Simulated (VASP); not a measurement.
# Band structure of AgI

AgI in the cubic space group F4̄3m, a = 6.473 Å. These bands were calculated in VASP with the PBE0 functional (a plane-wave cutoff of 350 eV and 4 × 4 × 4 k-points). Dots are the computed points. Zero is the top of the valence band.

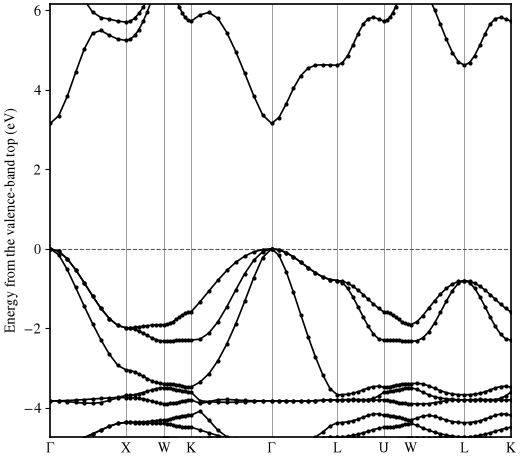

**Where on the path is the highest filled state?** At Γ.

**Where is the bottom of the conduction band?** At Γ.

**Is the gap on this path direct, and how large is it?** Direct, 3.16 eV.

The run leaves out spin–orbit coupling, which for I splits and shifts bands noticeably.

Run time: 9.6 min on 4 MPI ranks of AMD EPYC 7R43 (Zen 3), shared host (VASP, SCF and bands, PBE0, AgI, 2 atoms, k-mesh 4×4×4, cutoff 350 eV).
